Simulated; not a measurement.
# MgPH (triplet): PBE, BLYP, r2SCAN, B97M-V, PBE0, B3LYP over vertical spin and charge gaps, def2-QZVPP

Aim: run MgPH (triplet) with these functionals over vertical spin and charge gaps, and hold them against the top wave-function level at the same points.

Computed with an electronic-structure code, Gaussian basis. Level: def2-QZVPP, all electrons in the functionals.

Plan: PBE, BLYP, r2SCAN, B97M-V, PBE0, B3LYP, at charge 0, triplet; charge 0, singlet; charge 0, quintet; charge 1, doublet; charge 1, quartet.

2 further runs of the same task are left out: 2 set aside as unsound or not needed.

## 1. The system

The geometry is a PBE0/def2-TZVP stationary point (not a proven minimum).

3 atoms, charge 0, spin multiplicity 3.

Atoms are counted from 1 here; the program's logs count them from 0.

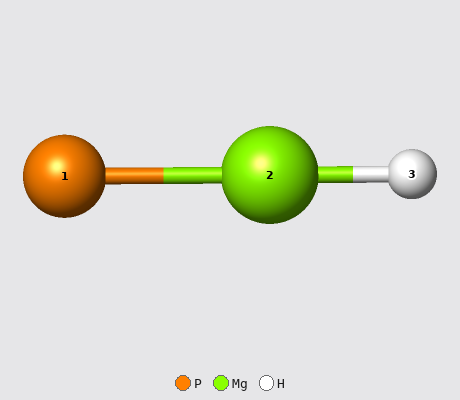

The geometry (phosphorus orange, magnesium green, hydrogen white); atoms are numbered from 1 in the order of the file.

No dispersion term is added; B97M-V holds VV10 nonlocal correlation. B3LYP takes the VWN-RPA correlation.

The geometry shown and the zero of energy belong to the point charge 0, triplet. The yardstick, UCCSD(T), and other wave-function levels (R restricted, U unrestricted, valence and pair active spaces) come from earlier runs.

## 2. PBE, charge 0, triplet

Input file in.yaml:

```yaml
crystal:
  periodic: [false, false, false]
  atoms:
    - {symbol: P, position_ang: [0.000000, 0.000000, 2.209624]}
    - {symbol: Mg, position_ang: [0.000000, 0.000000, -0.252681]}
    - {symbol: H, position_ang: [0.000000, 0.000000, -1.956943]}
basis:
  gaussian: {orbitals: "def2-QZVPP.json"}
magnetization: {spin_polarized: true, initial_magnetization: 2}
hamiltonian: {xc: {name: PBE}}
output: {orbitals: {seedname: orbitals}}
```

The run is started by

```bash
> dft run in.yaml --threads 1 --pin off --events-out ev --progress --plain --max-ram 2393MiB
```

The log of the run (excerpt; [...] marks lines left out):

```text
Functional definition: PBE
  name "PBE"
  cite "Perdew, Burke & Ernzerhof, Phys. Rev. Lett. 77, 3865 (1996) doi:10.1103/PhysRevLett.77.3865"
  parent pbe
[...]
780 factors; their error is unknown
[...]
mean field -14740.43008006 eV, -541.7008140199 hartree, gradient 3.9e-5 eV, S^2 2.005853; 5 other end points of the search recorded, 0 dependent functions left out
reference -14740.43012546 eV, -541.7008156884 hartree; 15, 13 occupied and 148, 150 virtual orbitals, 780 factors
Total energy: -14740.43012546 eV, -541.7008156884 hartree
```

Run time: 9.5 s. Hardware: 1 thread of Arm Neoverse V1, shared host; peak memory 0.28 GiB.

From the report: ⟨S²⟩ of the determinant 2.006 (pure triplet: 2.00).

## 3. PBE, charge 0, singlet

in.yaml, as its differences from that of step 2:

```diff
@@ -8,3 +8,3 @@
   gaussian: {orbitals: "def2-QZVPP.json"}
-magnetization: {spin_polarized: true, initial_magnetization: 2}
+magnetization: {spin_polarized: true, initial_magnetization: 0}
 hamiltonian: {xc: {name: PBE}}
```

Launched as before.

The log of the run (excerpt; [...] marks lines left out):

```text
Functional definition: PBE
  name "PBE"
  cite "Perdew, Burke & Ernzerhof, Phys. Rev. Lett. 77, 3865 (1996) doi:10.1103/PhysRevLett.77.3865"
  parent pbe
[...]
780 factors; their error is unknown
[...]
mean field -14740.13413129 eV, -541.6899381030 hartree, gradient 1.9e-5 eV, S^2 1.010080; 9 other end points of the search recorded, 0 dependent functions left out
reference -14740.13417547 eV, -541.6899397268 hartree; 14, 14 occupied and 149, 149 virtual orbitals, 780 factors
Total energy: -14740.13417547 eV, -541.6899397268 hartree
```

Run time: 29 s. Hardware: 1 thread of Arm Neoverse V1, shared host; peak memory 0.32 GiB.

From the report: ⟨S²⟩ of the determinant 1.010 (pure singlet: 0.00). The determinant is far from a pure spin state, so its energy mixes those of several spin states (harmless only where they are near-degenerate, as at dissociation).

From charge 0, triplet: +0.296 eV.

## 4. PBE, charge 0, quintet

in.yaml, as its differences from that of step 3:

```diff
@@ -8,3 +8,3 @@
   gaussian: {orbitals: "def2-QZVPP.json"}
-magnetization: {spin_polarized: true, initial_magnetization: 0}
+magnetization: {spin_polarized: true, initial_magnetization: 4}
 hamiltonian: {xc: {name: PBE}}
```

Launched as before.

The log of the run (excerpt; [...] marks lines left out):

```text
Functional definition: PBE
  name "PBE"
  cite "Perdew, Burke & Ernzerhof, Phys. Rev. Lett. 77, 3865 (1996) doi:10.1103/PhysRevLett.77.3865"
  parent pbe
[...]
780 factors; their error is unknown
[...]
mean field -14736.87456534 eV, -541.5701512638 hartree, gradient 1.9e-5 eV, S^2 6.003205; 7 other end points of the search recorded, 0 dependent functions left out
reference -14736.87461055 eV, -541.5701529254 hartree; 16, 12 occupied and 147, 151 virtual orbitals, 780 factors
Total energy: -14736.87461055 eV, -541.5701529254 hartree
```

Wall time 21 s (1 thread of Arm Neoverse V1, shared host); peak memory 0.33 GiB.

From the report: ⟨S²⟩ of the determinant 6.003 (pure quintet: 6.00).

From charge 0, triplet: +3.556 eV.

## 5. PBE, charge 1, doublet

in.yaml, as its differences from that of step 4:

```diff
@@ -8,3 +8,4 @@
   gaussian: {orbitals: "def2-QZVPP.json"}
-magnetization: {spin_polarized: true, initial_magnetization: 4}
+total_charge: 1
+magnetization: {spin_polarized: true, initial_magnetization: 1}
 hamiltonian: {xc: {name: PBE}}
```

Launched as before.

The log of the run (excerpt; [...] marks lines left out):

```text
Functional definition: PBE
  name "PBE"
  cite "Perdew, Burke & Ernzerhof, Phys. Rev. Lett. 77, 3865 (1996) doi:10.1103/PhysRevLett.77.3865"
  parent pbe
[...]
780 factors; their error is unknown
[...]
mean field -14731.66442712 eV, -541.3786822158 hartree, gradient 2.3e-6 eV, S^2 1.662032; 18 other end points of the search recorded, 0 dependent functions left out
reference -14731.66446771 eV, -541.3786837075 hartree; 14, 13 occupied and 149, 150 virtual orbitals, 780 factors
Total energy: -14731.66446771 eV, -541.3786837075 hartree
```

Wall time 45 s (1 thread of Arm Neoverse V1, shared host); peak memory 0.34 GiB.

From the report: ⟨S²⟩ of the determinant 1.662 (pure doublet: 0.75). The determinant is far from a pure spin state, so its energy mixes those of several spin states (harmless only where they are near-degenerate, as at dissociation).

From charge 0, triplet: +8.766 eV.

## 6. PBE, charge 1, quartet

in.yaml, as its differences from that of step 5:

```diff
@@ -9,3 +9,3 @@
 total_charge: 1
-magnetization: {spin_polarized: true, initial_magnetization: 1}
+magnetization: {spin_polarized: true, initial_magnetization: 3}
 hamiltonian: {xc: {name: PBE}}
```

The command is unchanged.

The log of the run (excerpt; [...] marks lines left out):

```text
Functional definition: PBE
  name "PBE"
  cite "Perdew, Burke & Ernzerhof, Phys. Rev. Lett. 77, 3865 (1996) doi:10.1103/PhysRevLett.77.3865"
  parent pbe
[...]
780 factors; their error is unknown
[...]
mean field -14732.07930856 eV, -541.3939288274 hartree, gradient 3.9e-5 eV, S^2 3.758665; 1 other end points of the search recorded, 0 dependent functions left out
reference -14732.07935064 eV, -541.3939303741 hartree; 15, 12 occupied and 148, 151 virtual orbitals, 780 factors
Total energy: -14732.07935064 eV, -541.3939303741 hartree
```

Run time: 6 s. Hardware: 1 thread of Arm Neoverse V1, shared host.

From the report: ⟨S²⟩ of the determinant 3.759 (pure quartet: 3.75).

From charge 0, triplet: +8.351 eV.

## 7. BLYP, charge 0, triplet

in.yaml, as its differences from that of step 6:

```diff
@@ -8,5 +8,3 @@
   gaussian: {orbitals: "def2-QZVPP.json"}
-total_charge: 1
-magnetization: {spin_polarized: true, initial_magnetization: 3}
-hamiltonian: {xc: {name: PBE}}
-output: {orbitals: {seedname: orbitals}}
+magnetization: {spin_polarized: true, initial_magnetization: 2}
+hamiltonian: {xc: {name: BLYP}}
```

The command is unchanged.

The log of the run (excerpt; [...] marks lines left out):

```text
Functional definition: BLYP
  name "BLYP"
  cite "Becke, Phys. Rev. A 38, 3098 (1988) doi:10.1103/PhysRevA.38.3098"
  cite "Lee, Yang & Parr, Phys. Rev. B 37, 785 (1988) doi:10.1103/PhysRevB.37.785"
[...]
780 factors; their error is unknown
[...]
mean field -14748.43463858 eV, -541.9949761199 hartree, gradient 1.1e-5 eV, S^2 2.004630; 6 other end points of the search recorded, 0 dependent functions left out
reference -14748.43492701 eV, -541.9949867193 hartree; 15, 13 occupied and 148, 150 virtual orbitals, 780 factors
Total energy: -14748.43492701 eV, -541.9949867193 hartree
```

Wall time 12 s (1 thread of Arm Neoverse V1, shared host); peak memory 0.28 GiB.

From the report: ⟨S²⟩ of the determinant 2.005 (pure triplet: 2.00).

## 8. BLYP, charge 0, singlet

in.yaml, as its differences from that of step 7:

```diff
@@ -8,3 +8,3 @@
   gaussian: {orbitals: "def2-QZVPP.json"}
-magnetization: {spin_polarized: true, initial_magnetization: 2}
+magnetization: {spin_polarized: true, initial_magnetization: 0}
 hamiltonian: {xc: {name: BLYP}}
```

The command is unchanged.

The log of the run (excerpt; [...] marks lines left out):

```text
Functional definition: BLYP
  name "BLYP"
  cite "Becke, Phys. Rev. A 38, 3098 (1988) doi:10.1103/PhysRevA.38.3098"
  cite "Lee, Yang & Parr, Phys. Rev. B 37, 785 (1988) doi:10.1103/PhysRevB.37.785"
[...]
780 factors; their error is unknown
[...]
mean field -14748.20347226 eV, -541.9864809142 hartree, gradient 1.7e-5 eV, S^2 1.007662; 11 other end points of the search recorded, 0 dependent functions left out
reference -14748.20376030 eV, -541.9864914994 hartree; 14, 14 occupied and 149, 149 virtual orbitals, 780 factors
Total energy: -14748.20376030 eV, -541.9864914994 hartree
```

Run time: 32 s. Hardware: 1 thread of Arm Neoverse V1, shared host; peak memory 0.31 GiB.

From the report: ⟨S²⟩ of the determinant 1.008 (pure singlet: 0.00). The determinant is far from a pure spin state, so its energy mixes those of several spin states (harmless only where they are near-degenerate, as at dissociation).

From charge 0, triplet: +0.231 eV.

## 9. BLYP, charge 0, quintet

in.yaml, as its differences from that of step 8:

```diff
@@ -8,3 +8,3 @@
   gaussian: {orbitals: "def2-QZVPP.json"}
-magnetization: {spin_polarized: true, initial_magnetization: 0}
+magnetization: {spin_polarized: true, initial_magnetization: 4}
 hamiltonian: {xc: {name: BLYP}}
```

The command is unchanged.

The log of the run (excerpt; [...] marks lines left out):

```text
Functional definition: BLYP
  name "BLYP"
  cite "Becke, Phys. Rev. A 38, 3098 (1988) doi:10.1103/PhysRevA.38.3098"
  cite "Lee, Yang & Parr, Phys. Rev. B 37, 785 (1988) doi:10.1103/PhysRevB.37.785"
[...]
780 factors; their error is unknown
[...]
mean field -14744.81813428 eV, -541.8620720381 hartree, gradient 2.5e-5 eV, S^2 6.003949; 7 other end points of the search recorded, 0 dependent functions left out
reference -14744.81841333 eV, -541.8620822928 hartree; 16, 12 occupied and 147, 151 virtual orbitals, 780 factors
Total energy: -14744.81841333 eV, -541.8620822928 hartree
```

It took 21 s on 1 thread of Arm Neoverse V1, shared host; peak memory 0.33 GiB.

From the report: ⟨S²⟩ of the determinant 6.004 (pure quintet: 6.00).

From charge 0, triplet: +3.617 eV.

## 10. BLYP, charge 1, doublet

in.yaml, as its differences from that of step 9:

```diff
@@ -8,3 +8,4 @@
   gaussian: {orbitals: "def2-QZVPP.json"}
-magnetization: {spin_polarized: true, initial_magnetization: 4}
+total_charge: 1
+magnetization: {spin_polarized: true, initial_magnetization: 1}
 hamiltonian: {xc: {name: BLYP}}
```

Launched as before.

The log of the run (excerpt; [...] marks lines left out):

```text
Functional definition: BLYP
  name "BLYP"
  cite "Becke, Phys. Rev. A 38, 3098 (1988) doi:10.1103/PhysRevA.38.3098"
  cite "Lee, Yang & Parr, Phys. Rev. B 37, 785 (1988) doi:10.1103/PhysRevB.37.785"
[...]
780 factors; their error is unknown
[...]
mean field -14739.84845072 eV, -541.6794395357 hartree, gradient 4.2e-6 eV, S^2 1.631982; 14 other end points of the search recorded, 0 dependent functions left out
reference -14739.84874332 eV, -541.6794502888 hartree; 14, 13 occupied and 149, 150 virtual orbitals, 780 factors
Total energy: -14739.84874332 eV, -541.6794502888 hartree
```

It took 55 s on 1 thread of Arm Neoverse V1, shared host; peak memory 0.35 GiB.

From the report: ⟨S²⟩ of the determinant 1.632 (pure doublet: 0.75). The determinant is far from a pure spin state, so its energy mixes those of several spin states (harmless only where they are near-degenerate, as at dissociation).

From charge 0, triplet: +8.586 eV.

## 11. BLYP, charge 1, quartet

in.yaml, as its differences from that of step 10:

```diff
@@ -9,3 +9,3 @@
 total_charge: 1
-magnetization: {spin_polarized: true, initial_magnetization: 1}
+magnetization: {spin_polarized: true, initial_magnetization: 3}
 hamiltonian: {xc: {name: BLYP}}
```

The command is unchanged.

The log of the run (excerpt; [...] marks lines left out):

```text
Functional definition: BLYP
  name "BLYP"
  cite "Becke, Phys. Rev. A 38, 3098 (1988) doi:10.1103/PhysRevA.38.3098"
  cite "Lee, Yang & Parr, Phys. Rev. B 37, 785 (1988) doi:10.1103/PhysRevB.37.785"
[...]
780 factors; their error is unknown
[...]
mean field -14740.16578299 eV, -541.6911012818 hartree, gradient 5.3e-5 eV, S^2 3.760663; 1 other end points of the search recorded, 0 dependent functions left out
reference -14740.16607677 eV, -541.6911120778 hartree; 15, 12 occupied and 148, 151 virtual orbitals, 780 factors
Total energy: -14740.16607677 eV, -541.6911120778 hartree
```

Wall time 6.5 s (1 thread of Arm Neoverse V1, shared host).

From the report: ⟨S²⟩ of the determinant 3.761 (pure quartet: 3.75).

From charge 0, triplet: +8.269 eV.

## 12. r2SCAN, charge 0, triplet

in.yaml, as its differences from that of step 11:

```diff
@@ -8,4 +8,3 @@
   gaussian: {orbitals: "def2-QZVPP.json"}
-total_charge: 1
-magnetization: {spin_polarized: true, initial_magnetization: 3}
-hamiltonian: {xc: {name: BLYP}}
+magnetization: {spin_polarized: true, initial_magnetization: 2}
+hamiltonian: {xc: {name: r2SCAN}}
```

Launched as before.

The log of the run (excerpt; [...] marks lines left out):

```text
Functional definition: r2SCAN
  name "r2SCAN"
  cite "Furness, Kaplan, Ning, Perdew & Sun, J. Phys. Chem. Lett. 11, 8208 (2020) doi:10.1021/acs.jpclett.0c02405"
  cite "Furness, Kaplan, Ning, Perdew & Sun, J. Phys. Chem. Lett. 11, 9248 (2020) doi:10.1021/acs.jpclett.0c03077"
  parent r2scan
[...]
780 factors; their error is unknown
[...]
mean field -14746.70586356 eV, -541.9314448095 hartree, gradient 5.0e-5 eV, S^2 2.010365; 1 other end points of the search recorded, 0 dependent functions left out
reference -14746.70588272 eV, -541.9314455136 hartree; 15, 13 occupied and 148, 150 virtual orbitals, 780 factors
Total energy: -14746.70588272 eV, -541.9314455136 hartree
```

Wall time 10 s (1 thread of Arm Neoverse V1, shared host); peak memory 0.3 GiB.

From the report: ⟨S²⟩ of the determinant 2.010 (pure triplet: 2.00).

## 13. r2SCAN, charge 0, singlet

in.yaml, as its differences from that of step 12:

```diff
@@ -8,3 +8,3 @@
   gaussian: {orbitals: "def2-QZVPP.json"}
-magnetization: {spin_polarized: true, initial_magnetization: 2}
+magnetization: {spin_polarized: true, initial_magnetization: 0}
 hamiltonian: {xc: {name: r2SCAN}}
```

Launched as before.

The log of the run (excerpt; [...] marks lines left out):

```text
Functional definition: r2SCAN
  name "r2SCAN"
  cite "Furness, Kaplan, Ning, Perdew & Sun, J. Phys. Chem. Lett. 11, 8208 (2020) doi:10.1021/acs.jpclett.0c02405"
  cite "Furness, Kaplan, Ning, Perdew & Sun, J. Phys. Chem. Lett. 11, 9248 (2020) doi:10.1021/acs.jpclett.0c03077"
  parent r2scan
[...]
780 factors; their error is unknown
[...]
mean field -14746.47107191 eV, -541.9228163758 hartree, gradient 1.8e-5 eV, S^2 1.020894; 10 other end points of the search recorded, 0 dependent functions left out
reference -14746.47109104 eV, -541.9228170787 hartree; 14, 14 occupied and 149, 149 virtual orbitals, 780 factors
Total energy: -14746.47109104 eV, -541.9228170787 hartree
```

Run time: 57 s. Hardware: 1 thread of Arm Neoverse V1, shared host; peak memory 0.39 GiB.

From the report: ⟨S²⟩ of the determinant 1.021 (pure singlet: 0.00). The determinant is far from a pure spin state, so its energy mixes those of several spin states (harmless only where they are near-degenerate, as at dissociation).

From charge 0, triplet: +0.235 eV.

## 14. r2SCAN, charge 0, quintet

in.yaml, as its differences from that of step 13:

```diff
@@ -8,3 +8,3 @@
   gaussian: {orbitals: "def2-QZVPP.json"}
-magnetization: {spin_polarized: true, initial_magnetization: 0}
+magnetization: {spin_polarized: true, initial_magnetization: 4}
 hamiltonian: {xc: {name: r2SCAN}}
```

Same command.

The log of the run (excerpt; [...] marks lines left out):

```text
Functional definition: r2SCAN
  name "r2SCAN"
  cite "Furness, Kaplan, Ning, Perdew & Sun, J. Phys. Chem. Lett. 11, 8208 (2020) doi:10.1021/acs.jpclett.0c02405"
  cite "Furness, Kaplan, Ning, Perdew & Sun, J. Phys. Chem. Lett. 11, 9248 (2020) doi:10.1021/acs.jpclett.0c03077"
  parent r2scan
[...]
780 factors; their error is unknown
[...]
mean field -14743.00396037 eV, -541.7954023767 hartree, gradient 1.6e-5 eV, S^2 6.007876; 6 other end points of the search recorded, 0 dependent functions left out
reference -14743.00398377 eV, -541.7954032364 hartree; 16, 12 occupied and 147, 151 virtual orbitals, 780 factors
Total energy: -14743.00398377 eV, -541.7954032364 hartree
```

Run time: 42 s. Hardware: 1 thread of Arm Neoverse V1, shared host; peak memory 0.38 GiB.

From the report: ⟨S²⟩ of the determinant 6.008 (pure quintet: 6.00).

From charge 0, triplet: +3.702 eV.

[end of part 1 of 3]
